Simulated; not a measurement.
## LiAu (Pm-3m): from the cell to its phonons

Wanted: phonon frequencies of LiAu (Pm-3m) and what follows from them.

Calculated with an electronic-structure code; DFT PBEsol, scalar-relativistic, plane waves, PAW.

### Step 1. Set-up

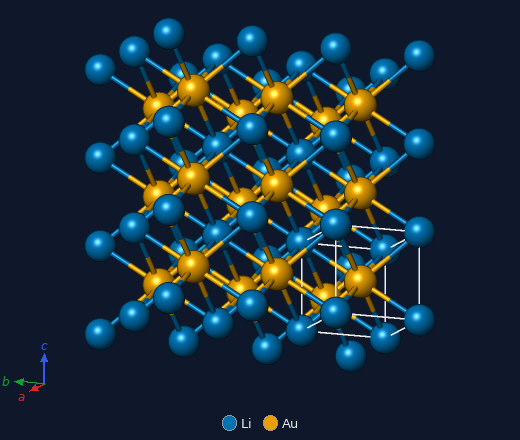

Start, viewed from a free direction; lithium blue, gold orange. 2×3×3 cells are drawn. Some periodic images of atoms are drawn too.

### Step 2. Relaxation

The cell and atoms are relaxed, since residual forces and stress would shift the frequencies.

The input, input.yaml:

```yaml
crystal:
  lattice:
    - [3.08394824, 0.0, 0.0]
    - [0.0, 3.08394824, 0.0]
    - [0.0, 0.0, 3.08394824]
  atoms:
    - { symbol: Li, position: [0.0, 0.0, 0.0] }
    - { symbol: Au, position: [0.5, 0.5, 0.5] }
kpoints:
  mp_grid: { grid: [12, 12, 12] }
hamiltonian:
  xc: pbesol
scf:
  occupations: { method: gaussian, width: 0.1 }
output:
  forces: true
  stress: true
  eigenvalues: true
relax:
  adjacent_minimum: "off"
  f_tol: 0.005
  max_steps: 80
  cell: { stress_tol: 0.05 }
```

On the command line:

```bash
$ dft run input.yaml --threads 4 --pin off --max-ram 7168MiB --backend cpu --events-out ev --progress --plain --runs-dir out
```

Numbers of over 12 decimals in the logs are rounded to 6 here.

Output:

```text
Engine: dft, aarch64-unknown-linux-gnu
Pseudopotentials: kind: paw
Pseudopotential: Li, paw, valence charge 3, recommended cutoff 420 eV (normal), Li.paw
Pseudopotential: Au, paw, valence charge 19, recommended cutoff 420 eV (normal), Au.paw
Functional definition: PBEsol
  exchange = pbesol_x
  correlation = pbesol_c
Crystal: 2 atoms, lattice volume = 29.331 Å³
Basis set: ecut = 420 eV, 587 PW (Γ), exchange–correlation on 48×48×48 points (8 copies of the dense FFT grid, shifted against one another)
Bands: 15, of which v1, the nominal top of the filled ones, is band 11 counted from 1 (10 counted from 0)
Symmetry: 48 space group operations
Space group: Pm-3m (ITA 221), of the structure as read, at distance tolerance 3.1e-5 Å
k-points: 84 of 1728
Non-local potential: Li, projectors of the file, l = 0: 3, l = 1: 2, l = 2: 1
Non-local potential: Au, projectors of the file, l = 0: 3, l = 1: 2, l = 2: 2, l = 3: 1
PAW form: soft (Blöchl's): semilocal exchange-correlation on the pseudo side does not see the compensation charge
PAW frozen core: Au, regenerated for the run's functional, and the local potential with it (the file was generated under x = pbe(κ = 0.804, μ = 0.219515), c = pbe(β = 0.066725))
PAW one-centre angular grid: Li, 110 points (default); XC on 64 Gauss nodes
PAW one-centre angular grid: Au, 590 points (default); XC on 64 Gauss nodes
Initial density: superposition of atomic densities (neutral atoms: chi_scale 0, normalization atom), corrected by the library's trained network
Initial wavefunctions: pseudopotential atomic-orbital guess
Functional: x = pbesol(κ = 0.804, μ = 0.123457), c = pbesol(β = 0.046)
SCF iter   1: F=—  HF=-13211.102855 eV  |F-HF|=—  |Δ(HF+E_count)|=         —  Δρ=5.13e-3  dr2=7.49e-3  ethr=1.77e-3  ⟨swp⟩=4.7  Hψ=5707  notcnv=0
preconditioner: auto → none  [insulator: Δε(μ)=0.122 eV  Ē_g=11.214 eV  σ=0.100 eV  W_gap=0.61  n_scr=6 (ndim 8)  ℏωp=23.8 eV  f_vac=0.000  D(μ)=0.30/eV (n_scr^D=0)  ε∞_Penn≈5.5]
SCF iter   2: F=—  HF=-13211.101216 eV  |F-HF|=—  |Δ(HF+E_count)|=   1.64e-3  Δρ=2.69e-3  dr2=2.05e-3  ethr=3.40e-5  ⟨swp⟩=2.1  Hψ=2443  notcnv=0
SCF iter   3: F=—  HF=-13211.100557 eV  |F-HF|=—  |Δ(HF+E_count)|=   6.59e-4  Δρ=9.19e-4  dr2=9.99e-5  ethr=9.33e-6  ⟨swp⟩=2.0  Hψ=1749  notcnv=0
SCF iter   4: F=—  HF=-13211.100476 eV  |F-HF|=—  |Δ(HF+E_count)|=   8.14e-5  Δρ=1.64e-4  dr2=3.16e-6  ethr=4.54e-7  ⟨swp⟩=2.6  Hψ=2010  notcnv=0
iter 5 did not close the SCF: its close was put off for the readings that it lacked (scf_convergence_deferred on its scf_iter line)
SCF iter   5: F=-13211.100478 eV  HF=-13211.100478 eV  |F-HF|=4.58e-9  |Δ(HF+E_count)|=   2.23e-6  Δρ=1.38e-5  dr2=2.21e-8  ethr=1.44e-8  ⟨swp⟩=2.7  Hψ=2167  notcnv=0
SCF iter   6: F=-13211.100478 eV  HF=-13211.100478 eV  |F-HF|=3.27e-11  |Δ(HF+E_count)|=   1.33e-9  Δρ=2.91e-6  dr2=7.93e-10  ethr=1.00e-10  ⟨swp⟩=2.0  Hψ=4197  notcnv=0
SCF 1 converged in 6 iterations: F = -13211.100478 eV  dr2 = 7.93e-10
  greatest PAW one-centre occupation: 1.001 electrons in one spin orbital (limit 2), on the Au atom at site 1 (counted from 0), in its partial waves of l = 0
relax step   1: F+E_penalty+E_count = -13211.10047813 eV  Δ(F+E_penalty+E_count) = +0.000e0 eV  max|allowed force component| = 5.706e-29 eV/Å  Δτ_max = 0.0000 Å  P = -1.710 GPa  Ω = 29.331 Å³  (6 SCF iters, dr2 threshold 1.00e-7 eV, accepted)
Crystal: 2 atoms, lattice volume = 28.378 Å³
Basis set: ecut = 420 eV, 515 PW (Γ), exchange–correlation on 48×48×48 points (8 copies of the dense FFT grid, shifted against one another)
Initial density: handed on by an earlier stage of this run
Initial wavefunctions: those handed on with the density
iter 1 solved again at ethr=3.62e-5 eV; its pass at ethr=3.10e-3 eV (dr2=7.96e-3 eV) is discarded
SCF iter   1: F=—  HF=-13211.106596 eV  |F-HF|=—  |Δ(HF+E_count)|=         —  Δρ=4.05e-3  dr2=7.25e-3  ethr=3.62e-5  ⟨swp⟩=1.0  Hψ=7742  notcnv=0
preconditioner: auto → none  [insulator: Δε(μ)=0.201 eV  Ē_g=11.458 eV  σ=0.100 eV  W_gap=0.82  n_scr=6 (ndim 8)  ℏωp=24.1 eV  f_vac=0.000  D(μ)=0.23/eV (n_scr^D=0)  ε∞_Penn≈5.4]
SCF iter   2: F=—  HF=-13211.105001 eV  |F-HF|=—  |Δ(HF+E_count)|=   1.60e-3  Δρ=2.83e-3  dr2=1.91e-3  ethr=3.29e-5  ⟨swp⟩=2.0  Hψ=1749  notcnv=0
SCF iter   3: F=—  HF=-13211.104445 eV  |F-HF|=—  |Δ(HF+E_count)|=   5.56e-4  Δρ=7.12e-4  dr2=8.39e-5  ethr=8.69e-6  ⟨swp⟩=2.1  Hψ=1737  notcnv=0
SCF iter   4: F=—  HF=-13211.104416 eV  |F-HF|=—  |Δ(HF+E_count)|=   2.87e-5  Δρ=9.03e-5  dr2=6.49e-7  ethr=3.81e-7  ⟨swp⟩=2.1  Hψ=2002  notcnv=0
SCF iter   5: F=-13211.104416 eV  HF=-13211.104416 eV  |F-HF|=4.12e-9  |Δ(HF+E_count)|=   1.49e-7  Δρ=6.21e-6  dr2=6.48e-9  ethr=9.09e-10  ⟨swp⟩=5.3  Hψ=5701  notcnv=0
SCF 2 converged in 5 iterations: F = -13211.104416 eV  dr2 = 6.48e-9
relax step   2: F+E_penalty+E_count = -13211.10441612 eV  Δ(F+E_penalty+E_count) = -3.938e-3 eV  max|allowed force component| = 4.692e-30 eV/Å  Δτ_max = 0.0000 Å  P = +0.521 GPa  Ω = 28.378 Å³  energy of the carried Pulay correction = +1.571e-4 eV  (5 SCF iters, dr2 threshold 2.00e-7 eV, accepted)
Crystal: 2 atoms, lattice volume = 28.595 Å³
iter 1 solved again at ethr=1.34e-6 eV; its pass at ethr=3.10e-3 eV (dr2=2.94e-4 eV) is discarded
SCF iter   1: F=—  HF=-13211.104826 eV  |F-HF|=—  |Δ(HF+E_count)|=         —  Δρ=9.28e-4  dr2=3.86e-4  ethr=1.34e-6  ⟨swp⟩=2.2  Hψ=7212  notcnv=0
preconditioner: auto → none  [insulator: Δε(μ)=0.153 eV  Ē_g=11.464 eV  σ=0.100 eV  W_gap=0.71  n_scr=6 (ndim 8)  ℏωp=24.1 eV  f_vac=0.000  D(μ)=0.26/eV (n_scr^D=0)  ε∞_Penn≈5.4]
SCF iter   2: F=—  HF=-13211.104743 eV  |F-HF|=—  |Δ(HF+E_count)|=   8.27e-5  Δρ=6.48e-4  dr2=9.95e-5  ethr=1.34e-6  ⟨swp⟩=2.0  Hψ=1753  notcnv=0
SCF iter   3: F=—  HF=-13211.104710 eV  |F-HF|=—  |Δ(HF+E_count)|=   3.27e-5  Δρ=1.65e-4  dr2=4.78e-6  ethr=4.52e-7  ⟨swp⟩=2.2  Hψ=1812  notcnv=0
SCF iter   4: F=-13211.104708 eV  HF=-13211.104708 eV  |F-HF|=2.91e-10  |Δ(HF+E_count)|=   1.99e-6  Δρ=2.19e-5  dr2=4.03e-8  ethr=9.09e-10  ⟨swp⟩=3.4  Hψ=5280  notcnv=0
SCF 3 converged in 4 iterations: F = -13211.104708 eV  dr2 = 4.03e-8
relax step   3: F+E_penalty+E_count = -13211.10470848 eV  Δ(F+E_penalty+E_count) = -2.924e-4 eV  max|allowed force component| = 1.627e-30 eV/Å  Δτ_max = 0.0000 Å  P = -0.030 GPa  Ω = 28.595 Å³  energy of the carried Pulay correction = +1.209e-4 eV  (4 SCF iters, dr2 threshold 2.00e-7 eV, accepted)
Initial wavefunctions: pseudopotential atomic-orbital guess (no wavefunctions were taken with the density)
iter 1 solved again at ethr=4.93e-9 eV; its pass at ethr=3.10e-3 eV (dr2=1.09e-6 eV) is discarded
SCF iter   1: F=—  HF=-13211.104578 eV  |F-HF|=—  |Δ(HF+E_count)|=         —  Δρ=5.08e-5  dr2=1.10e-7  ethr=4.93e-9  ⟨swp⟩=3.8  Hψ=9584  notcnv=0
preconditioner: auto → none  [insulator: Δε(μ)=0.159 eV  Ē_g=11.452 eV  σ=0.100 eV  W_gap=0.72  n_scr=6 (ndim 8)  ℏωp=24.1 eV  f_vac=0.000  D(μ)=0.25/eV (n_scr^D=0)  ε∞_Penn≈5.4]
SCF iter   2: F=—  HF=-13211.104581 eV  |F-HF|=—  |Δ(HF+E_count)|=   2.89e-6  Δρ=2.50e-5  dr2=2.73e-8  ethr=4.99e-10  ⟨swp⟩=1.9  Hψ=2050  notcnv=0
SCF iter   3: F=—  HF=-13211.104581 eV  |F-HF|=—  |Δ(HF+E_count)|=   2.53e-8  Δρ=4.38e-6  dr2=6.55e-9  ethr=1.24e-10  ⟨swp⟩=2.3  Hψ=1790  notcnv=0
SCF iter   4: F=—  HF=-13211.104581 eV  |F-HF|=—  |Δ(HF+E_count)|=   1.73e-9  Δρ=9.28e-7  dr2=9.07e-11  ethr=2.98e-11  ⟨swp⟩=2.1  Hψ=1780  notcnv=0
SCF iter   5: F=-13211.104581 eV  HF=-13211.104581 eV  |F-HF|=7.28e-12  |Δ(HF+E_count)|=  2.55e-11  Δρ=1.40e-7  dr2=2.77e-12  ethr=1.00e-12  ⟨swp⟩=5.1  Hψ=4912  notcnv=0
SCF 4 converged in 5 iterations: F = -13211.104581 eV  dr2 = 2.77e-12
relax step   4: F+E_penalty+E_count = -13211.10458119 eV  Δ(F+E_penalty+E_count) = +1.273e-4 eV  max|allowed force component| = 8.431e-30 eV/Å  Δτ_max = 0.0000 Å  P = -0.029 GPa  Ω = 28.595 Å³  stress off target by 2.89e-2 GPa  SCF on the basis re-selected at this cell (its energy is not comparable with the rows above)  (5 SCF iters)
basis re-selected at this cell: Δ(F+E_penalty+E_count) = +1.273e-4 eV, ΔP = +0.002 GPa vs the last step (what re-selecting the basis moved, of the pressure what is left beyond the Pulay correction that the steps carried, after the strain that the cell walked since its last selection, with what the two solves' SCF thresholds leave and, on support functions, any second-order correction that the steps lacked; it is no m [...]
SCF converged after 5 iterations
Free energy (F): -13211.104581 eV
Harris-Foulkes:  -13211.104581 eV  (|F-HF|=7.28e-12)
Internal energy: -13211.103322 eV  (E = F + TS)
E sigma→0 (E₀):  -13211.103952 eV
Entropy (-TS):   -0.001259 eV (-0.630 meV/atom)
Fermi energy:    13.259793 eV
--- Per-component energies (eV) ---
  E_band       = -399.212833
  E_kinetic    = 628.553811
  E_local      = -2339.906421  (includes V_loc(G=0)·N_el)
  E_nonlocal   = 42.987019
  E_hartree    = 967.118836
  E_xc         = -238.155515
  E_vxc        = -289.623848  (∫ρ·V_xc dr)
  E_paw        = -9585.040286  (= ΣΔE_a)
  E_vpaw       = -375.462435  (= ΣTr[D̂ρ^β])
  E_aug_tail   = 0.001424  (compensation charges beyond the density's cutoff)
  E_ewald      = -2686.971668
  E_core_change = 0.309479  (= ΣΔE_core)
  E_smearing   = -0.001259  (= −TS)
  E_closure    = 0.000000  (closes the sum)
  Σ components = -13211.104581   (vs F -13211.104581, Δ=0.00e0)
--- Forces (eV/Å), atoms counted from 1 ---
  atom   1  Li     0.00000000    -0.00000000     0.00000000
  atom   2  Au    -0.00000000     0.00000000    -0.00000000
  max |Σ_I F_I| component: 1.68e-29 eV/Å
--- Stress (GPa, compression-positive) ---
       -0.028878       0.000000      -0.000000
        0.000000      -0.028878      -0.000000
        0.000000      -0.000000      -0.028878
  P = ⅓ Tr σ = -0.0289 GPa (-0.289 kbar)
--- Band table (eV; the first three rows and the last of 84) ---
  k-point 0: bands = [... 7 lower, 7.7444, 10.2067, 10.2067, 10.2067, 20.4168, 20.4168, 20.4168, 27.0431]
  k-point 1: bands = [... 7 lower, 7.8185, 10.1316, 10.1316, 10.2129, 19.8111, 20.6237, 20.6237, 26.8667]
  k-point 2: bands = [... 7 lower, 8.0668, 9.9351, 9.9351, 10.2297, 18.4401, 21.2149, 21.2149, 26.4072]
  k-point 83: bands = [... 7 lower, 7.7434, 11.0786, 11.0786, 17.7430, 17.7430, 17.7430, 18.9258, 21.5026]
--- Relaxed structure (3 steps of the walk, 3 accepted, 1 SCFs on fresh bases) ---
  F+E_penalty+E_count = -13211.10458119 eV   max|allowed force component| = 8.431e-30 eV/Å   (the final SCF, on the basis selected at the relaxed cell)
  cell:  # Å, volume = 28.5947 Å³
    - [3.057936, 0, 0]
    - [0, 3.057936, 0]
    - [0, 0, 3.057936]
  atoms:
    - { symbol: Li, position: [0, 0, 0] }
    - { symbol: Au, position: [0.5, 0.5, 0.5] }
```

Run time: 8.5 s. Hardware: 4 threads of Arm Neoverse N1, shared host; peak memory 0.34 GiB.

The steps of the relaxation:

```csv
step,energy less that of the first step (eV),largest force component (eV/Å),pressure (GPa),volume (Å³)
1,0.0000,0.0000,-1.71,29.33
2,-0.0039,0.0000,0.52,28.38
3,-0.0042,0.0000,-0.03,28.59
4*,-0.0041,0.0000,-0.03,28.59
```

Relaxation steps marked * repeat the geometry before them on a plane-wave basis chosen anew for their cell, so energy and pressure can jump there.

Forces are held to the 48 operations that the run works with; a distortion that breaks them can't arise in this run.

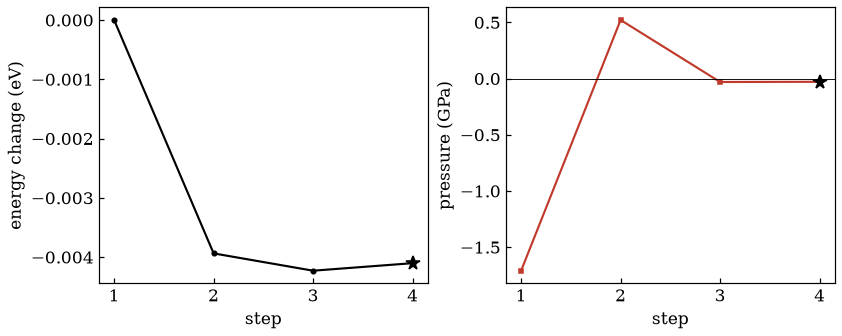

Energy and pressure along the relaxation. Stars mark steps on a basis chosen anew.

```csv
"conventional cell, symmetrised",before,after,change
a (Å),3.084,3.058,-0.8 %
b (Å),3.084,3.058,-0.8 %
c (Å),3.084,3.058,-0.8 %
volume (Å³/atom),14.67,14.30,-2.5 %
```

Final coordinates:

```
Li Au
1.0
     3.05794    0.00000    0.00000
     0.00000    3.05794    0.00000
     0.00000    0.00000    3.05794
Li Au
1 1
Direct
  0.00000 0.00000 0.00000
  0.50000 0.50000 0.50000
```

This step gave:

```
pressure          : -0.02888 GPa
volume per atom   : 14.30 Å³
gap on the k-mesh : 0 eV
```

In this step the volume went from 14.67 to 14.30 Å³/atom.

### Step 3. Tight relaxation

Phonons need a cell at rest on their own settings, so the relaxation is repeated with tight tolerances on forces and stress on the k mesh and occupations of the first response run.

input.yaml, the sections that differ from step 2:

```yaml
crystal:
  lattice:
    - [3.0579359412, 0.0, 0.0]
    - [0.0, 3.0579359412, 0.0]
    - [0.0, 0.0, 3.0579359412]
  atoms:
    - { symbol: Li, position: [0.0, 0.0, 0.0] }
    - { symbol: Au, position: [0.5, 0.5, 0.5] }
scf:
  occupations: { method: methfessel_paxton, width: 0.15 }
relax:
  adjacent_minimum: "off"
  f_tol: 0.001
  max_steps: 60
  cell: { stress_tol: 0.01 }
# kpoints, hamiltonian, output: as in step 2
```

Output:

```text
[...]
Crystal: 2 atoms, lattice volume = 28.595 Å³
Basis set: ecut = 420 eV, 587 PW (Γ), exchange–correlation on 48×48×48 points (8 copies of the dense FFT grid, shifted against one another)
Bands: 15, of which v1, the nominal top of the filled ones, is band 11 counted from 1 (10 counted from 0)
Symmetry: 48 space group operations
[...]
k-points: 84 of 1728
[...]
k-point 83: bands = [... 7 lower, 7.7477, 11.0850, 11.0850, 17.7494, 17.7494, 17.7494, 18.9350, 21.5102]
--- Relaxed structure (2 steps of the walk, 2 accepted, 1 SCFs on fresh bases) ---
[...]
cell:  # Å, volume = 28.5856 Å³
    - [3.057613, 0, 0.0]
    - [0, 3.057613, 0.0]
    - [0.0, 0.0, 3.057613]
  atoms:
    - { symbol: Li, position: [0.0, 0, 0] }
    - { symbol: Au, position: [0.5, 0.5, 0.5] }
[key lines of the parts left out:]
SCF converged after 4 iterations
Free energy (F): -13211.103670 eV
Fermi energy:    13.268812 eV
P = ⅓ Tr σ = 0.0035 GPa (0.035 kbar)
```

Elapsed: 6 s, on 4 threads; peak memory 0.33 GiB; 13 s of CPU time.

Little changed from the start: no atom moved by 0.005 Å and no cell edge by 0.1 %.

Numbers from this step:

| Item | Value |
| --- | --- |
| pressure | 0.003533 GPa |
| volume per atom | 14.29 Å³ |

The forces vanish by symmetry and the pressure is 0.004 GPa, within the tolerances set. The cell now holds 14.29 Å³/atom.

### Step 4. Modes at Γ

The zone centre comes first: it holds the modes that light can see, as far as symmetry allows. No field response is asked, since the mesh shows no gap.

input.yaml, the sections that differ from step 3:

```yaml
crystal:
  lattice:
    - [3.0576134474, 0.0, 0.0]
    - [0.0, 3.0576134474, 0.0]
    - [0.0, 0.0, 3.0576134474]
  atoms:
    - { symbol: Li, position: [0.0, 0.0, 0.0] }
    - { symbol: Au, position: [0.5, 0.5, 0.5] }
output:
  eigenvalues: true
phonons:
  method: dfpt
# kpoints, hamiltonian, scf: as in step 3
# relax: removed
```

Output:

```text
[...]
Crystal: 2 atoms, lattice volume = 28.586 Å³
Basis set: ecut = 420 eV, 587 PW (Γ), exchange–correlation on 48×48×48 points (8 copies of the dense FFT grid, shifted against one another)
Bands: 15, of which v1, the nominal top of the filled ones, is band 11 counted from 1 (10 counted from 0)
Symmetry: 48 space group operations
k-points: 196 of 1728 (irreducible under 8 space group operations, time reversal used)
[...]
SCF iter   1: F=—  HF=-13211.105897 eV  |F-HF|=—  |Δ(HF+E_count)|=         —  Δρ=5.03e-3  dr2=6.82e-3  ethr=1.77e-3  ⟨swp⟩=4.3  Hψ=13147  notcnv=0
[...]
SCF iter   7: F=-13211.103670 eV  HF=-13211.103670 eV  |F-HF|=1.09e-11  |Δ(HF+E_count)|=  4.55e-11  S|Δr|=    0.00e0  Δρ=1.93e-7  dr2=2.03e-12  ethr=1.00e-12  ⟨swp⟩=4.3  Hψ=13832  notcnv=0
SCF 1 converged in 7 iterations: F = -13211.103670 eV  dr2 = 2.03e-12
[...]
DFPT response loops at Γ: preconditioner auto → Kerker (q_TF=auto, 2.612 Å⁻¹) (partly filled bands, converged f_vac=0.000); β = 1.00, the filter's whole step (`scf.mixing.beta` (0.50) is not read by the response loops under this deck's `scf.mixing.preconditioner`; to damp them name `kerker` or `kerker_dos`, under which they read `scf.mixing.beta`, and type it under 1.00, their step now; both keys bind the ground state too); Broyden in place of MSR1
SCF converged after 7 iterations
[...]
Free energy (F): -13211.103670 eV
[...]
Internal energy: -13211.104375 eV  (E = F + TS)
E sigma→0 (E₀):  -13211.103847 eV
Entropy (-TS):   0.000705 eV (0.352 meV/atom)
Fermi energy:    13.268812 eV
[...]
--- Band table (eV; the first three rows and the last of 196) ---
  k-point 0: bands = [... 7 lower, 7.7489, 10.2126, 10.2126, 10.2126, 20.4232, 20.4232, 20.4232, 27.0514]
  k-point 1: bands = [... 7 lower, 7.8230, 10.1374, 10.1374, 10.2188, 19.8176, 20.6302, 20.6302, 26.8748]
  k-point 2: bands = [... 7 lower, 8.0714, 9.9408, 9.9408, 10.2356, 18.4466, 21.2216, 21.2216, 26.4148]
  k-point 195: bands = [... 7 lower, 7.7477, 11.0850, 11.0850, 17.7494, 17.7494, 17.7494, 18.9350, 21.5102]
--- Phonons (Γ-DFPT): 2 representative perturbations + reference, on 196 of 1728 k-points (Σ response iterations 7) ---
  k mesh reduced under 8 symmetry operations, with k and −k counted as one. Each operation leaves every solved perturbation unchanged. A smaller set is not used because it would not reduce the number of displacements times k-points to solve
  ASR residual: 1.622e-4 → 0.000e0 eV/Å²; symmetrization residual: 2.705e-7 eV/Å²
  ASR residual per site (eV/Å²): 3.40e-7 1.62e-4
  Γ frequencies (cm⁻¹): 0.00 0.00 0.00 358.43 358.43 358.43
  non-analytic LO–TO correction: not included (Born effective charges unavailable; polar crystals: no LO–TO splitting at Γ)
```

The job ended after 18 s (4 threads; peak memory 0.51 GiB; 44 s of CPU time).

Numbers from this step:

```yaml
sum_rule_residual_before_enforcement: 1.62e-4 eV/Å²
point_group: m-3m
highest_optical_mode_at_the_zone_centre_no_lo_to_term: 358.4 cm⁻¹
lowest_optical_zone_centre_mode: 358.4 cm⁻¹
```

Patterns of degenerate modes are one choice out of their space. The modes at Γ (shares of kinetic energy by element, %):

```csv
mode,frequency (cm⁻¹),symmetry,Li %,Au %
1,0.0,acoustic,3,97
2,0.0,acoustic,3,97
3,0.0,acoustic,3,97
4,358.4,T1u,97,3
5,358.4,T1u,97,3
6,358.4,T1u,97,3
```

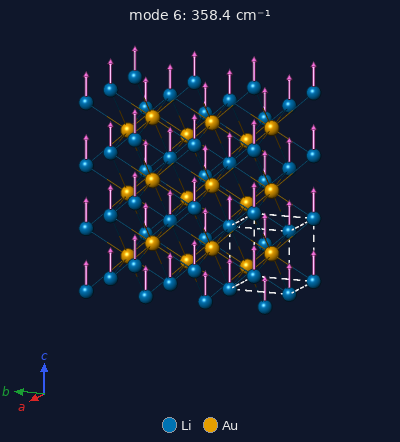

Displacement patterns of mode 6 at Γ; arrows are exaggerated. 2×3×3 cells are drawn. Some periodic images of atoms are drawn too.

Before it was imposed, the acoustic sum rule was missed by 1.6e-4 eV/Å². Small misses are needed for a sound result but don't prove that mesh and cutoff are converged. The lowest optical mode is real, 358 cm⁻¹.

[end of part 1 of 2]

[Logs are printed without paths, hosts, clocks, repeated set-up lines and the standing remarks that a program may print on its own settings, such as how far it seeks lower states.]

[Hosts, paths, dates, database ids (printed as entryN), source tags and the programs' standing remarks are cut or masked in the printed files.]
